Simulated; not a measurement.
Molecular dynamics of C₂H₇OSi (part 1 of 2)

- system: C₂H₇OSi, multiplicity 2
- method: UKS BLYP-d3bjatm/def2-SVP

The geometry comes from this level: PBE0-D4/def2-TZVP. Figures and captions count atoms from 1; the log counts them from 0 in places.

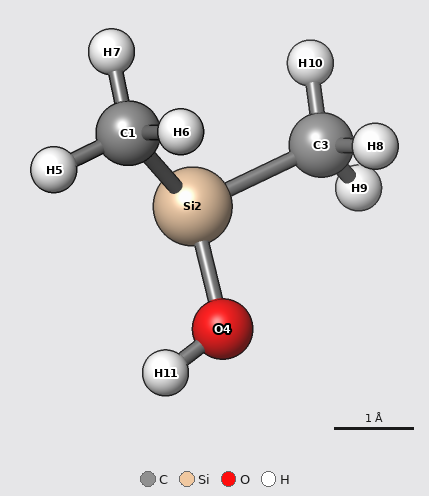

Figure 1. The structure as given in the input (ball-and-stick view, seen at a tilt; atoms are numbered from 1 in the order of the input). Bond lengths as drawn: C–H 1.09 to 1.10 Å, C–Si 1.87 to 1.88 Å, H–O 0.96 Å and O–Si 1.66 Å.

Input file:
```yaml
crystal:
  periodic: [false, false, false]
  atoms:
    - {symbol: C, position_ang: [-1.015449, 1.006647, -0.634640]}
    - {symbol: Si, position_ang: [0.299165, -0.333373, -0.573152]}
    - {symbol: C, position_ang: [1.346999, -0.186646, 0.965651]}
    - {symbol: O, position_ang: [-0.395387, -1.839621, -0.479733]}
    - {symbol: H, position_ang: [-1.648555, 0.914431, -1.519990]}
    - {symbol: H, position_ang: [-1.655026, 0.946437, 0.252879]}
    - {symbol: H, position_ang: [-0.551310, 1.995813, -0.658154]}
    - {symbol: H, position_ang: [0.717255, -0.286529, 1.856189]}
    - {symbol: H, position_ang: [2.108278, -0.968106, 0.997205]}
    - {symbol: H, position_ang: [1.847707, 0.783374, 1.003966]}
    - {symbol: H, position_ang: [-0.988280, -2.089227, -1.189722]}
basis:
  gaussian: {orbitals: def2-SVP}
magnetization: {spin_polarized: true, initial_magnetization: 1}
hamiltonian: {xc: {name: BLYP}, dispersion: d3bjatm}
md: {timestep: 0.5 fs, n_steps: 20, ensemble: nve, temperature: 700, initial_velocities: maxwell_boltzmann, seed: 952}
```

Run on 4 threads of Arm Neoverse V2, 23 GiB of memory available, shared host.

Launch command:
```bash
dft run in.yaml --threads 4 --pin off --events-out ev --progress --plain --max-ram 10444MiB
```

The program's output:
```
Functional definition: BLYP
  name "BLYP"
  cite "Becke, Phys. Rev. A 38, 3098 (1988) doi:10.1103/PhysRevA.38.3098"
  cite "Lee, Yang & Parr, Phys. Rev. B 37, 785 (1988) doi:10.1103/PhysRevB.37.785"
  parameter beta = 0.0042
  parameter a = 0.04918
  parameter b = 0.132
  parameter c = 0.2533
  parameter d = 0.349
  exchange = b88_x(beta = beta)
  correlation = lyp_c(a = a, b = b, c = c, d = d)
1061 factors; their error is unknown
mean field evaluation 1: about -12086.7676 eV, gradient 6.5e1 eV
mean field evaluation 2: about -12042.9431 eV, gradient 1.1e2 eV
mean field evaluation 4: about -12105.0799 eV, gradient 7.8e0 eV
mean field evaluation 8: about -12105.3553 eV, gradient 1.9e-1 eV
mean field evaluation 16: about -12105.2988 eV, gradient 8.2e-5 eV
mean field -12105.29878735 eV, -444.8615251688 hartree, gradient 2.5e-5 eV, S^2 0.750979; 0 other end points of the search recorded, 0 dependent functions left out
the calculation of the forces begins
reference -12105.29909168 eV, -444.8615363529 hartree; 21, 20 occupied and 74, 75 virtual orbitals, 1061 factors
md step     0: t =     0.00 fs  T =   700.0 K  F+E_penalty+E_count = -12105.75546988 eV  E_kin = 0.814338 eV  conserved = -12104.94113189 eV  (29 SCF iters)
these checks for a lower state are left out or cut short: starts, cluster_reference, orbital_swaps, neighbouring_geometries, increment
1061 factors; their error is unknown
mean field -12105.29813391 eV, -444.8615011554 hartree, gradient 2.3e-5 eV, S^2 0.750982; 0 other end points of the search recorded, 0 dependent functions left out
[... from here on the field's lines of each further geometry are left out, up to the last ...]
md step     1: t =     0.50 fs  T =   699.4 K  F+E_penalty+E_count = -12105.75455379 eV  E_kin = 0.813611 eV  conserved = -12104.94094303 eV  (31 SCF iters)
md step     2: t =     1.00 fs  T =   684.2 K  F+E_penalty+E_count = -12105.73651597 eV  E_kin = 0.795901 eV  conserved = -12104.94061478 eV  (32 SCF iters)
md step     3: t =     1.50 fs  T =   658.4 K  F+E_penalty+E_count = -12105.70628317 eV  E_kin = 0.765950 eV  conserved = -12104.94033298 eV  (32 SCF iters)
md step     4: t =     2.00 fs  T =   625.9 K  F+E_penalty+E_count = -12105.66825457 eV  E_kin = 0.728077 eV  conserved = -12104.94017783 eV  (31 SCF iters)
md step     5: t =     2.50 fs  T =   588.8 K  F+E_penalty+E_count = -12105.62505654 eV  E_kin = 0.684958 eV  conserved = -12104.94009882 eV  (31 SCF iters)
md step     6: t =     3.00 fs  T =   548.6 K  F+E_penalty+E_count = -12105.57820218 eV  E_kin = 0.638209 eV  conserved = -12104.93999311 eV  (32 SCF iters)
md step     7: t =     3.50 fs  T =   507.0 K  F+E_penalty+E_count = -12105.52955786 eV  E_kin = 0.589758 eV  conserved = -12104.93980020 eV  (32 SCF iters)
md step     8: t =     4.00 fs  T =   466.5 K  F+E_penalty+E_count = -12105.48223337 eV  E_kin = 0.542693 eV  conserved = -12104.93954076 eV  (32 SCF iters)
md step     9: t =     4.50 fs  T =   430.6 K  F+E_penalty+E_count = -12105.44028283 eV  E_kin = 0.500988 eV  conserved = -12104.93929525 eV  (32 SCF iters)
md step    10: t =     5.00 fs  T =   402.6 K  F+E_penalty+E_count = -12105.40750131 eV  E_kin = 0.468346 eV  conserved = -12104.93915568 eV  (32 SCF iters)
md step    11: t =     5.50 fs  T =   384.1 K  F+E_penalty+E_count = -12105.38603419 eV  E_kin = 0.446852 eV  conserved = -12104.93918188 eV  (32 SCF iters)
md step    12: t =     6.00 fs  T =   374.9 K  F+E_penalty+E_count = -12105.37548241 eV  E_kin = 0.436109 eV  conserved = -12104.93937327 eV  (32 SCF iters)
md step    13: t =     6.50 fs  T =   372.4 K  F+E_penalty+E_count = -12105.37293980 eV  E_kin = 0.433278 eV  conserved = -12104.93966144 eV  (32 SCF iters)
md step    14: t =     7.00 fs  T =   373.2 K  F+E_penalty+E_count = -12105.37407358 eV  E_kin = 0.434148 eV  conserved = -12104.93992591 eV  (32 SCF iters)
md step    15: t =     7.50 fs  T =   373.9 K  F+E_penalty+E_count = -12105.37497763 eV  E_kin = 0.434939 eV  conserved = -12104.94003874 eV  (32 SCF iters)
md step    16: t =     8.00 fs  T =   373.2 K  F+E_penalty+E_count = -12105.37409140 eV  E_kin = 0.434158 eV  conserved = -12104.93993347 eV  (32 SCF iters)
md step    17: t =     8.50 fs  T =   372.6 K  F+E_penalty+E_count = -12105.37316160 eV  E_kin = 0.433501 eV  conserved = -12104.93966011 eV  (31 SCF iters)
md step    18: t =     9.00 fs  T =   375.7 K  F+E_penalty+E_count = -12105.37642623 eV  E_kin = 0.437041 eV  conserved = -12104.93938518 eV  (31 SCF iters)
md step    19: t =     9.50 fs  T =   385.8 K  F+E_penalty+E_count = -12105.38809068 eV  E_kin = 0.448786 eV  conserved = -12104.93930436 eV  (32 SCF iters)
the calculation of the forces begins
reference -12104.95815598 eV, -444.8490071970 hartree; 21, 20 occupied and 74, 75 virtual orbitals, 1061 factors
1061 factors; their error is unknown
mean field evaluation 192: about -12104.9578 eV, gradient 2.2e-2 eV
mean field -12104.95784676 eV, -444.8489958332 hartree, gradient 2.4e-5 eV, S^2 0.751092; 1 other end points of the search recorded, 0 dependent functions left out
the calculation of the forces begins
reference -12104.95815598 eV, -444.8490071970 hartree; 21, 20 occupied and 74, 75 virtual orbitals, 1061 factors
md step    20: t =    10.00 fs  T =   403.9 K  F+E_penalty+E_count = -12105.40940178 eV  E_kin = 0.469886 eV  conserved = -12104.93951556 eV  (31 SCF iters)
```

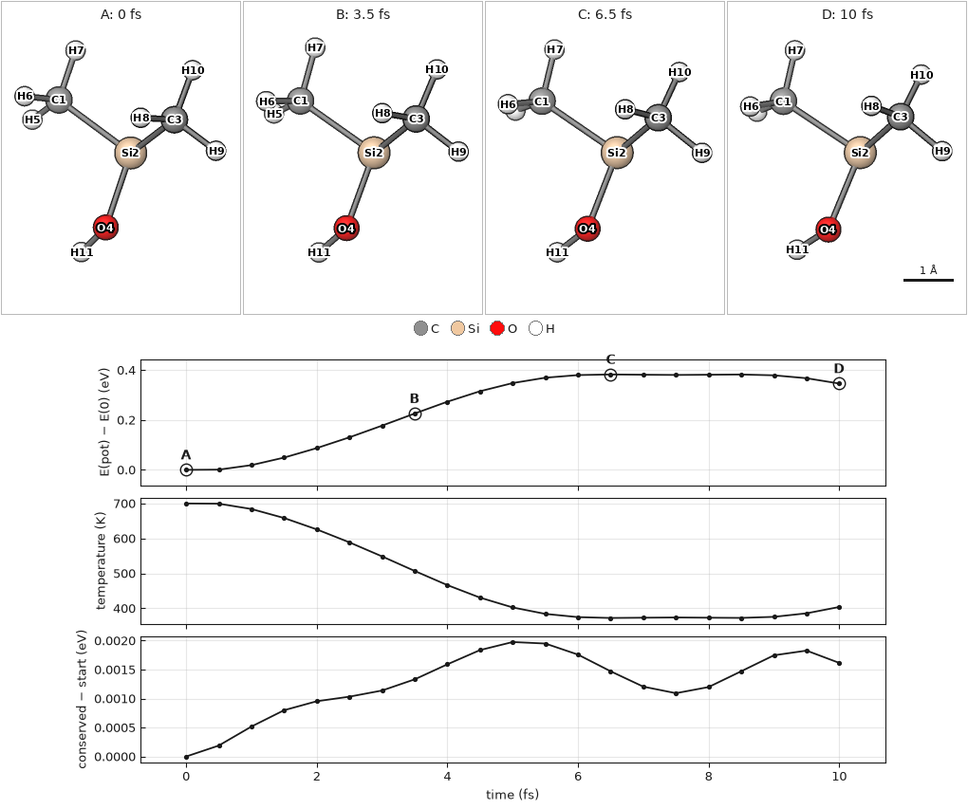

Figure 2. Frames of the molecular dynamics (ball-and-stick, seen at a tilt) above the curves, on which the letters mark them. The trajectory kept here has 21 frames over 10 fs. The temperature starts at 700 K, ranges from 372 to 700 K and averages 381 K over the second half. The potential energy ends 0.346 eV above its first value. The conserved quantity stays within 0.002 eV. After an unweighted best fit of the last frame on the first, the root-mean-square displacement is 0.16 Å, and H8 has moved furthest (0.27 Å).

```
Total energy: -12105.40971100 eV, -444.8656015379 hartree
Atom 0 at    -1.060705     0.984083    -0.633252 Å, force     0.440086    -0.666075    -0.256036 eV/Å
Atom 1 at     0.364082    -0.329276    -0.598221 Å, force    -1.579554    -0.895972     0.631010 eV/Å
Atom 2 at     1.364318    -0.149560     1.054369 Å, force    -0.484341    -1.053373    -1.696895 eV/Å
Atom 3 at    -0.473423    -1.868514    -0.505458 Å, force     1.645884     0.892952     0.808019 eV/Å
Atom 4 at    -1.668336     1.088654    -1.533686 Å, force    -0.388145    -0.535604    -0.560386 eV/Å
Atom 5 at    -1.696772     0.737441     0.223063 Å, force    -0.383098    -0.049101     0.352537 eV/Å
Atom 6 at    -0.689395     1.983125    -0.522438 Å, force     0.705161     1.212724     0.516915 eV/Å
Atom 7 at     0.857309    -0.102553     2.030720 Å, force    -0.075835    -0.119324     0.010160 eV/Å
Atom 8 at     2.108740    -0.954481     0.911690 Å, force     0.105631    -0.164961     0.715387 eV/Å
Atom 9 at     1.874577     0.747407     0.773055 Å, force     0.841316     1.399728     0.342459 eV/Å
Atom 10 at    -1.193287    -2.031984    -1.106931 Å, force    -0.827105    -0.020994    -0.863171 eV/Å
Dipole moment:    -0.144081     0.178322    -0.117014 e Å
```

Trajectory as extended XYZ (Å, eV, eV/Å), 19 of the 21 frames kept, from step=0 to step=20:
```
11
Properties=species:S:1:pos:R:3:forces:R:3 step=0 time_fs=0.0 energy=-12105.75547 temperature=700.0
C    -1.0154    1.0066   -0.6346    0.0746  -0.0294   0.0264
Si    0.2992   -0.3334   -0.5732    0.6071   0.5768  -0.5575
C     1.3470   -0.1866    0.9657   -0.0560   0.0359  -0.0696
O    -0.3954   -1.8396   -0.4797    0.0005  -0.8601   0.6658
H    -1.6486    0.9144   -1.5200   -0.3358  -0.0309  -0.4381
H    -1.6550    0.9464    0.2529   -0.3415  -0.0134   0.4489
H    -0.5513    1.9958   -0.6582    0.2147   0.5048  -0.0113
H     0.7173   -0.2865    1.8562   -0.3055  -0.0502   0.4683
H     2.1083   -0.9681    0.9972    0.3872  -0.3910   0.0374
H     1.8477    0.7834    1.0040    0.2528   0.4799   0.0300
H    -0.9883   -2.0892   -1.1897   -0.4982  -0.2225  -0.6005
11
Properties=species:S:1:pos:R:3:forces:R:3 step=1 time_fs=0.5 energy=-12105.75455 temperature=699.4
C    -1.0178    1.0030   -0.6335    0.2763   0.4768  -0.0723
Si    0.3025   -0.3332   -0.5743    0.5159   0.4857  -0.5016
C     1.3474   -0.1865    0.9723   -0.0849   0.5626  -0.3476
O    -0.3994   -1.8406   -0.4814    0.2595  -0.6755   0.8812
H    -1.6467    0.9372   -1.5249   -0.3593  -0.1380  -0.4051
H    -1.6562    0.9302    0.2550   -0.3295   0.0322   0.4011
H    -0.5569    2.0108   -0.6650    0.0465   0.0388   0.1200
H     0.7203   -0.2747    1.8628   -0.2924  -0.0640   0.5328
H     2.1044   -0.9615    0.9794    0.5710  -0.5973   0.1298
H     1.8553    0.7926    0.9815    0.0873   0.1668   0.0839
H    -0.9970   -2.0874   -1.1810   -0.6903  -0.2881  -0.8222
11
Properties=species:S:1:pos:R:3:forces:R:3 step=2 time_fs=1.0 energy=-12105.73652 temperature=684.2
C    -1.0201    0.9994   -0.6325    0.3935   0.9357  -0.1847
Si    0.3060   -0.3329   -0.5754    0.4189   0.3951  -0.4464
C     1.3478   -0.1863    0.9788   -0.0816   1.0337  -0.5881
O    -0.4034   -1.8416   -0.4829    0.4281  -0.5342   0.9834
H    -1.6457    0.9597   -1.5309   -0.3463  -0.2393  -0.3206
H    -1.6582    0.9140    0.2582   -0.2926   0.0813   0.3160
H    -0.5624    2.0259   -0.6716   -0.0977  -0.3890   0.2492
H     0.7227   -0.2629    1.8706   -0.2492  -0.0745   0.5531
H     2.1019   -0.9562    0.9619    0.6997  -0.7463   0.2137
H     1.8630    0.8022    0.9592   -0.0836  -0.1524   0.1536
H    -1.0073   -2.0862   -1.1742   -0.7892  -0.3102  -0.9291
11
Properties=species:S:1:pos:R:3:forces:R:3 step=3 time_fs=1.5 energy=-12105.70628 temperature=658.4
C    -1.0223    0.9960   -0.6314    0.4272   1.3249  -0.3058
Si    0.3094   -0.3326   -0.5767    0.3165   0.3061  -0.3918
C     1.3481   -0.1859    0.9852   -0.0418   1.4007  -0.7902
O    -0.4073   -1.8428   -0.4842    0.4821  -0.4448   0.9536
H    -1.6456    0.9817   -1.5375   -0.3022  -0.3375  -0.1927
H    -1.6609    0.8980    0.2621   -0.2351   0.1331   0.2005
H    -0.5681    2.0400   -0.6775   -0.2087  -0.7528   0.3718
H     0.7245   -0.2514    1.8798   -0.1766  -0.0830   0.5270
H     2.1010   -0.9528    0.9450    0.7536  -0.8177   0.2931
H     1.8706    0.8115    0.9373   -0.2437  -0.4476   0.2368
H    -1.0196   -2.0858   -1.1696   -0.7713  -0.2816  -0.9024
11
Properties=species:S:1:pos:R:3:forces:R:3 step=4 time_fs=2.0 energy=-12105.66826 temperature=625.9
C    -1.0245    0.9929   -0.6305    0.3908   1.6351  -0.4280
Si    0.3129   -0.3323   -0.5779    0.2093   0.2194  -0.3375
C     1.3485   -0.1851    0.9915    0.0359   1.6360  -0.9574
O    -0.4111   -1.8440   -0.4854    0.4214  -0.4051   0.8006
H    -1.6462    1.0028   -1.5447   -0.2361  -0.4346  -0.0351
H    -1.6642    0.8823    0.2664   -0.1632   0.1862   0.0644
H    -0.5743    2.0524   -0.6826   -0.2840  -1.0398   0.4843
H     0.7258   -0.2400    1.8902   -0.0791  -0.0907   0.4578
H     2.1020   -0.9513    0.9287    0.7236  -0.8028   0.3730
H     1.8776    0.8197    0.9160   -0.3818  -0.6981   0.3289
H    -1.0337   -2.0860   -1.1673   -0.6369  -0.2056  -0.7510
```

Time and hardware: the run behind this (11 atoms in its input) took 25 s (wall time) on 4 threads of Arm Neoverse V2. The machine was shared with other jobs. The program was a development build.
